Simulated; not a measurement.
## Field-gradient calculation, with input and output: Li3AlH6

System: Li3AlH6 (R-3, 20 atoms in the cell).
Method: DFT, PBE, plane-wave PAW, default files, scalar-relativistic, no spin polarisation.

The structure derives from an entry of the Crystallography Open Database. Figures and captions count atoms from 1; the log counts them from 0 in places.

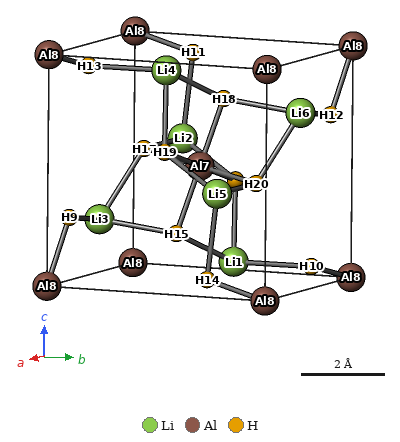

**Figure 1.** The input geometry (ball-and-stick view of the cell of the calculation, seen slightly off an axis; atoms are numbered from 1 in the order of the input). Near neighbours in the crystal (not all of them lie inside the picture): Li has 6 H at 1.89 to 2.12 Å; Al has 6 H at 1.73 to 1.75 Å; H has 1 Al at 1.73 to 1.75 Å and 3 Li at 1.89 to 2.12 Å.

Input
```yaml
crystal:
  lattice:
    - [4.035585, 2.3299460861, 3.171]
    - [-4.035585, 2.3299460861, 3.171]
    - [0.0, -4.6598921722, 3.171]
  atoms:
    - { symbol: Li, position: [0.2487, 0.5595, 0.0651] }
    - { symbol: Li, position: [0.0651, 0.2487, 0.5595] }
    - { symbol: Li, position: [0.5595, 0.0651, 0.2487] }
    - { symbol: Li, position: [0.7513, 0.4405, 0.9349] }
    - { symbol: Li, position: [0.9349, 0.7513, 0.4405] }
    - { symbol: Li, position: [0.4405, 0.9349, 0.7513] }
    - { symbol: Al, position: [0.5, 0.5, 0.5] }
    - { symbol: Al, position: [0.0, 0.0, 0.0] }
    - { symbol: H, position: [0.934, 0.0731, 0.295] }
    - { symbol: H, position: [0.295, 0.934, 0.0731] }
    - { symbol: H, position: [0.0731, 0.295, 0.934] }
    - { symbol: H, position: [0.066, 0.9269, 0.705] }
    - { symbol: H, position: [0.705, 0.066, 0.9269] }
    - { symbol: H, position: [0.9269, 0.705, 0.066] }
    - { symbol: H, position: [0.5482, 0.4138, 0.208] }
    - { symbol: H, position: [0.208, 0.5482, 0.4138] }
    - { symbol: H, position: [0.4138, 0.208, 0.5482] }
    - { symbol: H, position: [0.4518, 0.5862, 0.792] }
    - { symbol: H, position: [0.792, 0.4518, 0.5862] }
    - { symbol: H, position: [0.5862, 0.792, 0.4518] }
kpoints:
  mp_grid: { grid: [5, 5, 5] }
scf:
  occupations: { method: fermi_dirac, width: 0.01 }
hamiltonian:
  xc: pbe
  pseudopotentials: { kind: paw }
output:
  forces: true
  stress: true
  populations: true
  efg:
    quadrupole_moments_barn: { Li: -0.0401, Al: 0.1466, H: 0.00285783 }
    contact_densities: true
```

Run as:
```bash
dft run input.yaml --threads 4 --pin off --max-ram 8192MiB --backend cpu --events-out ev --progress --plain --runs-dir out
```

Output
```
Engine: dft, aarch64-unknown-linux-gnu
Pseudopotentials: kind: paw
Pseudopotential: Li, paw, valence charge 3, recommended cutoff 420 eV (normal), Li.paw
Pseudopotential: Al, paw, valence charge 3, recommended cutoff 420 eV (normal), Al.paw
Pseudopotential: H, paw, valence charge 1, recommended cutoff 420 eV (normal), H.paw
Functional definition: PBE
  parameter kappa = 0.804
  parameter beta = 0.06672455060314922
  exchange = pbe_x(kappa = kappa, mu = beta*pi^2/3)
  correlation = pbe_c(beta = beta)
Crystal: 20 atoms, lattice volume = 178.896 Å³
Basis set: ecut = 420 eV, 3509 PW (Γ), exchange–correlation on 80×80×80 points (8 copies of the dense FFT grid, shifted against one another)
Bands: 38, of which v1, the nominal top of the filled ones, is band 18 counted from 1 (17 counted from 0)
Symmetry: 6 space group operations
Space group: R-3 (ITA 148), of the structure as read, at distance tolerance 5.6e-5 Å
k-points: 23 of 125
Non-local potential: Li, projectors of the file, l = 0: 3, l = 1: 2, l = 2: 1
Non-local potential: Al, projectors of the file, l = 0: 2, l = 1: 2, l = 2: 1
Non-local potential: H, projectors of the file, l = 0: 2, l = 1: 1
PAW form: soft (Blöchl's): semilocal exchange-correlation on the pseudo side does not see the compensation charge
PAW one-centre angular grid: Li, 110 points (default); XC on 64 Gauss nodes
PAW one-centre angular grid: Al, 110 points (default); XC on 64 Gauss nodes
PAW one-centre angular grid: H, 110 points (default); XC on 64 Gauss nodes
Initial density: superposition of atomic densities (neutral atoms: chi_scale 0, normalization atom), corrected by the library's trained network
Initial wavefunctions: pseudopotential atomic-orbital guess
Functional: x = pbe(κ = 0.804, μ = 0.2195149727645171), c = pbe(β = 0.06672455060314922)
SCF iter   1: F=—  HF=-2499.116691 eV  |F-HF|=—  |Δ(HF+E_count)|=         —  Δρ=1.75e-3  dr2=9.96e-3  ethr=1.77e-3  ⟨swp⟩=6.0  Hψ=4428  notcnv=0  defer=171
preconditioner: auto → Resta (q_TF=auto, 2.089 Å⁻¹)  ε∞=2.6  [insulator: Δε(μ)=3.613 eV  Ē_g=10.651 eV  σ=0.010 eV  W_gap=1.00  n_scr=26 (ndim 8)  ℏωp=13.6 eV  f_vac=0.000  D(μ)=0.00/eV (n_scr^D=0)  ε∞_Penn≈2.6]
SCF iter   2: F=—  HF=-2499.115615 eV  |F-HF|=—  |Δ(HF+E_count)|=   1.08e-3  Δρ=9.03e-4  dr2=2.49e-3  ethr=2.77e-5  ⟨swp⟩=2.0  Hψ=1188  notcnv=0  defer=330
SCF iter   3: F=—  HF=-2499.116507 eV  |F-HF|=—  |Δ(HF+E_count)|=   8.91e-4  Δρ=1.95e-4  dr2=8.68e-5  ethr=6.92e-6  ⟨swp⟩=2.4  Hψ=950  notcnv=0  defer=330
SCF iter   4: F=—  HF=-2499.116940 eV  |F-HF|=—  |Δ(HF+E_count)|=   4.34e-4  Δρ=2.93e-5  dr2=2.43e-6  ethr=2.41e-7  ⟨swp⟩=2.0  Hψ=946  notcnv=0  defer=330
iter 5 did not close the SCF: its close was put off for the readings that it lacked (scf_convergence_deferred on its scf_iter line)
SCF iter   5: F=-2499.116943 eV  HF=-2499.116943 eV  |F-HF|=1.34e-7  |Δ(HF+E_count)|=   2.84e-6  Δρ=5.58e-6  dr2=5.00e-8  ethr=6.74e-9  ⟨swp⟩=2.0  Hψ=820  notcnv=0  defer=330
SCF iter   6: F=-2499.116943 eV  HF=-2499.116943 eV  |F-HF|=1.35e-9  |Δ(HF+E_count)|=   1.55e-7  Δρ=8.05e-7  dr2=1.32e-9  ethr=1.39e-10  ⟨swp⟩=9.8  Hψ=5051  notcnv=0
SCF 1 converged in 6 iterations: F = -2499.116943 eV  dr2 = 1.32e-9
  greatest PAW one-centre occupation: 1.000 electrons in one spin orbital (limit 2), on the Li atom at site 3 (counted from 0), in its partial waves of l = 0
```

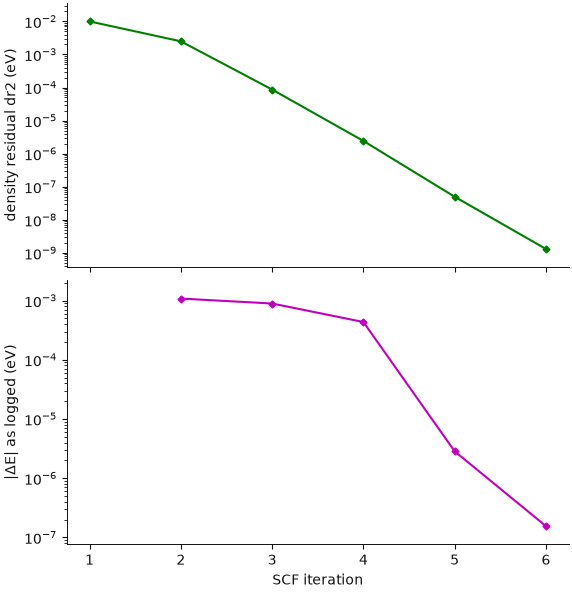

**Figure 2.** Convergence of the self-consistent field: density residual dr2 and size of the energy change against the SCF iteration. The residual falls at every step.

```
SCF converged after 6 iterations
Free energy (F): -2499.116943 eV
Harris-Foulkes:  -2499.116943 eV  (|F-HF|=1.35e-9)
Internal energy: -2499.116943 eV  (E = F + TS)
E sigma→0 (E₀):  -2499.116943 eV
Fermi energy:    2.537155 eV
--- Per-component energies (eV) ---
  E_band       = -580.113880
  E_kinetic    = 348.675019
  E_local      = -912.298084  (includes V_loc(G=0)·N_el)
  E_nonlocal   = -162.590859
  E_hartree    = 261.789745
  E_xc         = -256.080139
  E_vxc        = -285.844455  (∫ρ·V_xc dr)
  E_paw        = -1067.168463  (= ΣΔE_a)
  E_vpaw       = -91.620144  (= ΣTr[D̂ρ^β])
  E_aug_tail   = -0.014893  (compensation charges beyond the density's cutoff)
  E_ewald      = -711.429269
  E_smearing   = -0.000000  (= −TS)
  E_closure    = 0.000000  (closes the sum)
  Σ components = -2499.116943   (vs F -2499.116943, Δ=0.00e0)
--- Forces (eV/Å), atoms counted from 1 ---
  atom   1  Li     0.00054488    -0.01966726     0.04661433
  atom   2  Li     0.01675990     0.01030551     0.04661433
  atom   3  Li    -0.01730478     0.00936175     0.04661433
  atom   4  Li    -0.00054488     0.01966726    -0.04661433
  atom   5  Li    -0.01675990    -0.01030551    -0.04661433
  atom   6  Li     0.01730478    -0.00936175    -0.04661433
  atom   7  Al     0.00000000     0.00000000    -0.00000000
  atom   8  Al     0.00000000     0.00000000    -0.00000000
  atom   9  H      0.00507952    -0.01681025    -0.05507009
  atom  10  H      0.01201834     0.01280412    -0.05507009
  atom  11  H     -0.01709786     0.00400613    -0.05507009
  atom  12  H     -0.00507952     0.01681025     0.05507009
  atom  13  H     -0.01201834    -0.01280412     0.05507009
  atom  14  H      0.01709786    -0.00400613     0.05507009
  atom  15  H      0.06553931     0.09720500    -0.11274076
  atom  16  H     -0.11695166     0.00815621    -0.11274076
  atom  17  H      0.05141235    -0.10536121    -0.11274076
  atom  18  H     -0.06553931    -0.09720500     0.11274076
  atom  19  H      0.11695166    -0.00815621     0.11274076
  atom  20  H     -0.05141235     0.10536121     0.11274076
  max |Σ_I F_I| component: 0.00e0 eV/Å
--- Stress (GPa, compression-positive) ---
       -0.532418      -0.000008      -0.000000
        0.000008      -0.532418      -0.000000
       -0.000000      -0.000000      -0.223207
  P = ⅓ Tr σ = -0.4293 GPa (-4.293 kbar)
--- PAW observables at the nuclei: V_zz in 10²¹ V/m², potentials from the cell's mean, atoms counted from 1 ---
  atom   1  Li V_zz =    -0.046218   η = 0.7683   by run symmetry: allowed   C_q = +0.0448 MHz
            electrostatic potential = -163.201762 V   contact ρ = 94.399202 e/Å³
  atom   2  Li V_zz =    -0.046218   η = 0.7683   by run symmetry: allowed   C_q = +0.0448 MHz
            electrostatic potential = -163.201762 V   contact ρ = 94.399203 e/Å³
  atom   3  Li V_zz =    -0.046218   η = 0.7683   by run symmetry: allowed   C_q = +0.0448 MHz
            electrostatic potential = -163.201762 V   contact ρ = 94.399203 e/Å³
  atom   4  Li V_zz =    -0.046218   η = 0.7683   by run symmetry: allowed   C_q = +0.0448 MHz
            electrostatic potential = -163.201762 V   contact ρ = 94.399202 e/Å³
  atom   5  Li V_zz =    -0.046218   η = 0.7683   by run symmetry: allowed   C_q = +0.0448 MHz
            electrostatic potential = -163.201762 V   contact ρ = 94.399203 e/Å³
  atom   6  Li V_zz =    -0.046218   η = 0.7683   by run symmetry: allowed   C_q = +0.0448 MHz
            electrostatic potential = -163.201762 V   contact ρ = 94.399203 e/Å³
  atom   7  Al V_zz =    -0.385395   η = 0.0000   by run symmetry: allowed   C_q = -1.3661 MHz
            electrostatic potential = -1222.494700 V   contact ρ = 10080.206758 e/Å³
  atom   8  Al V_zz =    +0.580918   η = 0.0000   by run symmetry: allowed   C_q = +2.0592 MHz
            electrostatic potential = -1222.293212 V   contact ρ = 10080.191844 e/Å³
  atom   9  H  V_zz =    +0.605454   η = 0.1128   by run symmetry: allowed   C_q = +0.0418 MHz
            electrostatic potential = -37.697248 V   contact ρ = 2.975994 e/Å³
  atom  10  H  V_zz =    +0.605454   η = 0.1128   by run symmetry: allowed   C_q = +0.0418 MHz
            electrostatic potential = -37.697248 V   contact ρ = 2.975994 e/Å³
  atom  11  H  V_zz =    +0.605454   η = 0.1128   by run symmetry: allowed   C_q = +0.0418 MHz
            electrostatic potential = -37.697248 V   contact ρ = 2.975994 e/Å³
  atom  12  H  V_zz =    +0.605454   η = 0.1128   by run symmetry: allowed   C_q = +0.0418 MHz
            electrostatic potential = -37.697248 V   contact ρ = 2.975994 e/Å³
  atom  13  H  V_zz =    +0.605454   η = 0.1128   by run symmetry: allowed   C_q = +0.0418 MHz
            electrostatic potential = -37.697248 V   contact ρ = 2.975994 e/Å³
  atom  14  H  V_zz =    +0.605454   η = 0.1128   by run symmetry: allowed   C_q = +0.0418 MHz
            electrostatic potential = -37.697248 V   contact ρ = 2.975994 e/Å³
  atom  15  H  V_zz =    +0.638896   η = 0.1923   by run symmetry: allowed   C_q = +0.0441 MHz
            electrostatic potential = -37.725141 V   contact ρ = 2.998311 e/Å³
  atom  16  H  V_zz =    +0.638896   η = 0.1923   by run symmetry: allowed   C_q = +0.0441 MHz
            electrostatic potential = -37.725141 V   contact ρ = 2.998311 e/Å³
  atom  17  H  V_zz =    +0.638896   η = 0.1923   by run symmetry: allowed   C_q = +0.0441 MHz
            electrostatic potential = -37.725141 V   contact ρ = 2.998311 e/Å³
  atom  18  H  V_zz =    +0.638896   η = 0.1923   by run symmetry: allowed   C_q = +0.0441 MHz
            electrostatic potential = -37.725141 V   contact ρ = 2.998311 e/Å³
  atom  19  H  V_zz =    +0.638896   η = 0.1923   by run symmetry: allowed   C_q = +0.0441 MHz
            electrostatic potential = -37.725141 V   contact ρ = 2.998311 e/Å³
  atom  20  H  V_zz =    +0.638896   η = 0.1923   by run symmetry: allowed   C_q = +0.0441 MHz
            electrostatic potential = -37.725141 V   contact ρ = 2.998311 e/Å³
--- Band table (eV; the first three rows and the last of 23) ---
  k-point 0: bands = ["-43.8705", "-43.8616", "-43.8616", "-43.8571", "-43.8571", "-43.8530", "-6.5612", "-5.1170", "-2.6162", "-2.6162", "-2.5700", "-1.5896", "-1.5896", "-1.3167", "-1.3167", "-1.1885", "-0.4159", "-0.4159", "4.3383", "5.4795", "5.4795", "5.4982", "5.8914", "6.4920", "6.4920", "7.3746", "7.9950", "7.9950", "8.7078", "8.7078", "8.8297", "9.4994", "10.7804", "11.3015", "11.3015", "11.5340", "11.5340", "12.9071"]
  k-point 1: bands = ["-43.8697", "-43.8627", "-43.8612", "-43.8575", "-43.8565", "-43.8534", "-6.4457", "-5.2590", "-2.8519", "-2.5397", "-2.5331", "-1.8005", "-1.5017", "-1.4547", "-1.3528", "-0.9488", "-0.4463", "-0.1557", "4.6581", "5.2141", "5.3492", "5.5495", "6.0731", "6.3276", "6.8085", "7.5654", "7.7595", "7.9878", "8.2004", "9.2063", "9.4792", "9.9028", "10.4257", "10.8195", "11.3495", "11.5584", "12.0279", "12.1119"]
  k-point 2: bands = ["-43.8677", "-43.8651", "-43.8600", "-43.8585", "-43.8554", "-43.8542", "-6.1204", "-5.6553", "-2.8666", "-2.5642", "-2.3496", "-2.1867", "-1.7677", "-1.6221", "-1.1835", "-0.9198", "-0.0749", "0.0996", "4.9736", "5.1851", "5.3910", "5.8590", "6.0326", "6.2375", "6.8888", "7.0099", "7.2467", "8.3982", "8.8320", "9.3728", "10.0328", "10.2879", "10.4751", "10.6272", "11.3588", "11.7768", "11.9188", "12.0669"]
  k-point 22: bands = ["-43.8641", "-43.8636", "-43.8625", "-43.8580", "-43.8568", "-43.8559", "-5.6067", "-5.4694", "-3.2838", "-3.2181", "-3.0750", "-2.7540", "-2.5758", "-2.4349", "0.3268", "0.3820", "0.6815", "0.7177", "5.5602", "5.9156", "6.1723", "6.3415", "6.7594", "7.0086", "7.1455", "7.3261", "7.3990", "7.5253", "7.8230", "8.1840", "8.6188", "8.8632", "9.3339", "9.9653", "10.5233", "10.9598", "11.1887", "11.5461"]
--- Löwdin populations: 20 sites ---
  site symbol       q [e]
     0     Li      2.2375
     1     Li      2.2375
     2     Li      2.2375
     3     Li      2.2375
     4     Li      2.2375
     5     Li      2.2375
     6     Al      2.8777
     7     Al      2.8581
     8      H      1.3817
     9      H      1.3817
    10      H      1.3817
    11      H      1.3817
    12      H      1.3817
    13      H      1.3817
    14      H      1.3816
    15      H      1.3816
    16      H      1.3816
    17      H      1.3816
    18      H      1.3816
    19      H      1.3816
  spilling = 0.007220 (of n_electrons = 36.000000)
```

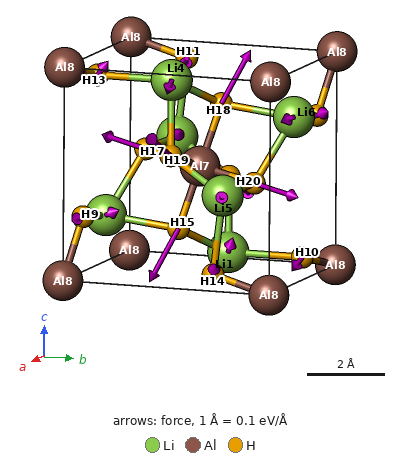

**Figure 3.** Forces on the atoms as pink arrows (ball-and-stick view of the cell of the calculation, seen slightly off an axis; atoms are numbered from 1 in the order of the input). The largest act on H15, H16, H17, H18, H19, H20 (0.16 eV/Å); H9, H10, H11, H12, H13, H14 (0.06 eV/Å); all 6 Li atoms (0.05 eV/Å). The geometry is not a stationary point of this energy.

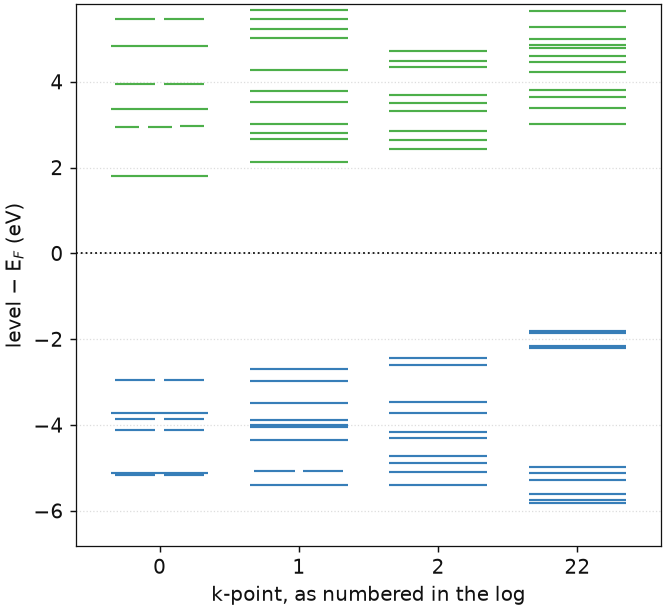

**Figure 4.** Kohn–Sham levels near the Fermi level (dotted) at the few k-points that the log prints; levels within 0.02 eV of each other stand side by side. Among these points the highest filled and lowest empty levels are 3.62 eV apart, which is the gap on the mesh.

Summary

- outcome: converged
- space group (tolerance 0.01 Å): R-3 (148)
- electrons treated: 36
- free energy: −2499.1169 eV
- Fermi energy: 2.537 eV
- gap on the k-point mesh: 3.62 eV
- pressure: −0.43 GPa
- field gradient V_zz (10²¹ V/m²): Li −0.0462, Li −0.0462, Li −0.0462, Li −0.0462, Li −0.0462, Li −0.0462, Al −0.39, Al 0.58 (the first 8 of 20 sites)
- largest force (length of the vector): 0.163 eV/Å
- hardware: 4 threads of Arm Neoverse N1, 54 GiB of memory available, shared host
- wall time: 7.5 s (CPU time 27 s)
- peak memory: 0.57 GiB
